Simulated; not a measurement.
## Rh: 6 runs along one coordinate

System: Rh (P6₃/mmc, 2 atoms in the cell).
Method: DFT PBEsol, scalar-relativistic, plane waves, PAW, PAW set soft_1, no spin polarisation.

The 6 runs differ only in the geometry, by a strain of the cell at fixed fractional positions. Against run 4, the strain is εxx = η, εyy = η and εzz = 0.73 η. The structure derives from a Materials Project entry.

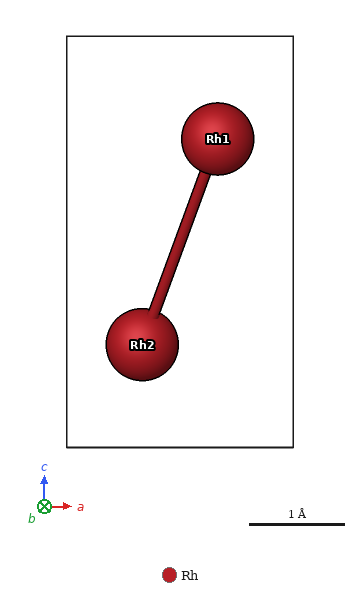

Figure 1. The structure of run 4 (ball-and-stick view of the cell of the calculation, along the b axis; atoms are numbered from 1 in the order of the input).

### Input of run 4
```yaml
crystal:
  lattice:
    - [2.7516, 0.0, 0.0]
    - [-1.3758, 2.3829555011, 0.0]
    - [0.0, 0.0, 4.3293548531]
  atoms:
    - { symbol: Rh, position: [0.6666666667, 0.3333333333, 0.75] }
    - { symbol: Rh, position: [0.3333333333, 0.6666666667, 0.25] }
basis:
  ecutwfc: 420
kpoints:
  mp_grid: { grid: [18, 18, 10] }
hamiltonian:
  xc: pbesol
  pseudopotentials: { kind: paw, paw: { folder: soft_1 } }
scf:
  occupations: { method: gaussian, width: 0.15 }
output:
  forces: true
  stress: true
  eigenvalues: true
```

Command:
```bash
dft run input.yaml --threads 1 --pin off --max-ram 2048MiB --backend cpu --events-out ev --progress --plain --runs-dir out
```

Run 2 differs from it as follows:
```diff
-    - [2.7516, 0.0, 0.0]
-    - [-1.3758, 2.3829555011, 0.0]
-    - [0.0, 0.0, 4.3293548531]
+    - [2.6261, 0.0, 0.0]
+    - [-1.31305, 2.2742693129, 0.0]
+    - [0.0, 0.0, 4.185]
```

### Results, with one run withheld

```csv
run,strain parameter η (%),"free energy per atom, from the lowest run given (meV)",pressure (GPa)
1,−6.8396,306.11,62.48
2,−4.5611,?,?
3,−2.2807,0.00,5.46
4,0.0000,21.78,−11.63
5,2.2789,124.81,−23.47
6,4.5610,289.11,−31.37
```

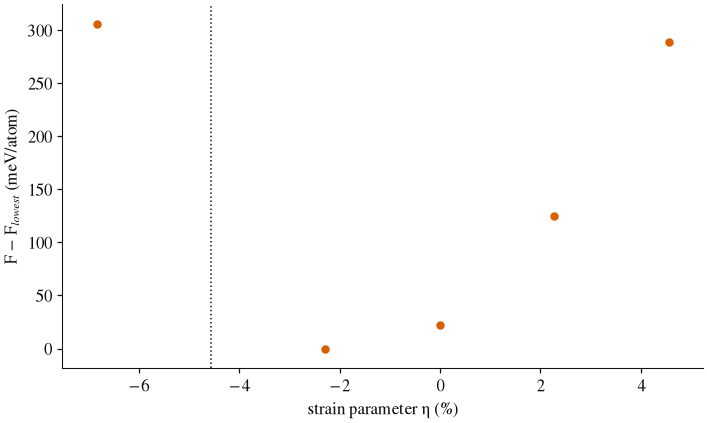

Figure 2. Free energy per atom of the runs given; the dotted line marks run 2.

Fit the runs given and predict run 2.

A cubic polynomial in the coordinate, fitted to the 5 runs given, misses them by at most 0.67 meV per atom. With x = η + 0.4561, it reads F = 9.4977 + 21.658 x + 8.4958 x² − 0.34075 x³ (meV per atom). At run 2 it gives 87.33 meV per atom, and the run itself gives 84.60. The fit has its minimum at η = −1.6456 %. So low a polynomial doesn't follow these energies more closely.

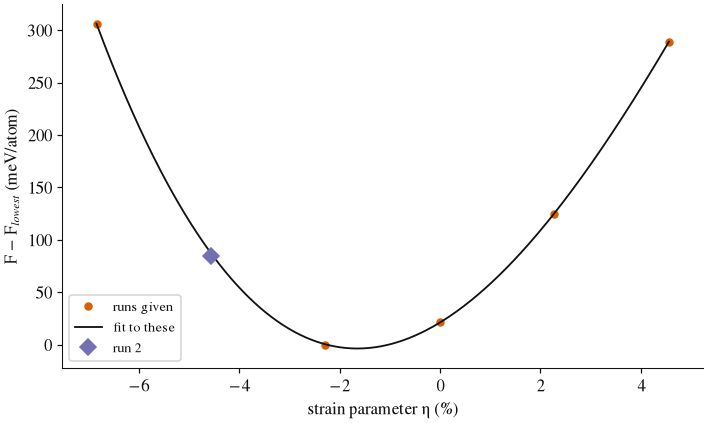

Figure 3. The fit and the withheld run.

### Output, shortened to warnings, some set-up lines, iterations and results (run 2)
```
Warning: [file] the record states the generating functional pbe (its physics header spells it `PBE`), which answers neither for hamiltonian.xc's functional nor for the pbesol family's — results may be inconsistent (PPs are generated against a specific XC)
Basis set: ecut = 420 eV, 511 PW (Γ), exchange–correlation on 36×36×60 points (8 copies of the dense FFT grid, shifted against one another)
Symmetry: 24 space group operations
k-points: 222 of 3240
Initial density: superposition of atomic densities (chi_scale 0.1, normalization cell)
[...]
SCF iter   1: F=—  HF=-12678.395068 eV  |F-HF|=—  |Δ(HF+E_count)|=         —  Δρ=1.20e-1  dr2=3.24e0  ethr=3.10e-3  ⟨swp⟩=4.4  Hψ=17559  notcnv=0
SCF iter   2: F=—  HF=-12677.598767 eV  |F-HF|=—  |Δ(HF+E_count)|=   7.96e-1  Δρ=6.22e-2  dr2=8.54e-1  ethr=3.10e-3  ⟨swp⟩=2.5  Hψ=9284  notcnv=0  defer=2
SCF iter   3: F=—  HF=-12677.335785 eV  |F-HF|=—  |Δ(HF+E_count)|=   2.63e-1  Δρ=4.40e-3  dr2=2.38e-3  ethr=2.51e-3  ⟨swp⟩=2.0  Hψ=7457  notcnv=0  defer=2
SCF iter   4: F=—  HF=-12677.336455 eV  |F-HF|=—  |Δ(HF+E_count)|=   6.70e-4  Δρ=4.10e-4  dr2=2.63e-5  ethr=7.01e-6  ⟨swp⟩=2.3  Hψ=9988  notcnv=0  defer=2
SCF iter   5: F=—  HF=-12677.336444 eV  |F-HF|=—  |Δ(HF+E_count)|=   1.09e-5  Δρ=1.07e-4  dr2=1.33e-6  ethr=7.73e-8  ⟨swp⟩=2.4  Hψ=7742  notcnv=0  defer=2
SCF iter   6: F=-12677.336444 eV  HF=-12677.336444 eV  |F-HF|=2.40e-8  |Δ(HF+E_count)|=   4.07e-7  Δρ=1.96e-5  dr2=3.82e-8  ethr=2.94e-10  ⟨swp⟩=5.2  Hψ=19523  notcnv=0
SCF 1 converged in 6 iterations: F = -12677.336444 eV  dr2 = 3.82e-8
SCF converged after 6 iterations
Free energy (F): -12677.336444 eV
Harris-Foulkes:  -12677.336444 eV  (|F-HF|=2.40e-8)
Internal energy: -12677.306842 eV  (E = F + TS)
E sigma→0 (E₀):  -12677.321643 eV
Entropy (-TS):   -0.029602 eV (-14.801 meV/atom)
Fermi energy:    25.275285 eV
--- Per-component energies (eV) ---
  E_band       = -88.850076
  E_kinetic    = 1083.528493
  E_local      = -2712.526974  (includes V_loc(G=0)·N_el)
  E_nonlocal   = 600.742391
  E_hartree    = 1015.341439
  E_xc         = -404.596420
  E_vxc        = -509.769130  (∫ρ·V_xc dr)
  E_paw        = -7081.588539  (= ΣΔE_a)
  E_vpaw       = -581.504561  (= ΣTr[D̂ρ^β])
  E_aug_tail   = 0.000130  (compensation charges beyond the density's cutoff)
  E_ewald      = -5178.759765
  E_core_change = 0.552401  (= ΣΔE_core)
  E_smearing   = -0.029602  (= −TS)
  E_closure    = 0.000000  (closes the sum)
  Σ components = -12677.336444   (vs F -12677.336444, Δ=0.00e0)
--- Forces (eV/Å), atoms counted from 1 ---
  atom   1  Rh     0.00000000    -0.00000000     0.00000000
  atom   2  Rh     0.00000000     0.00000000    -0.00000000
  max |Σ_I F_I| component: 4.16e-17 eV/Å
--- Stress (GPa, compression-positive) ---
       27.612695       0.000000      -0.000000
        0.000000      27.612695      -0.000000
       -0.000000      -0.000000      33.137324
  P = ⅓ Tr σ = 29.4542 GPa (294.542 kbar)
```

Warnings of the run: the PAW datasets were made with another functional.

Run times: 6 timed runs behind this (PBEsol single point; inputs of 2 atoms) took 9.1 to 15 s of wall time each (median 10 s), on one thread of Arm Neoverse N1. The hosts were shared, so the times are rough. The program was a development build.
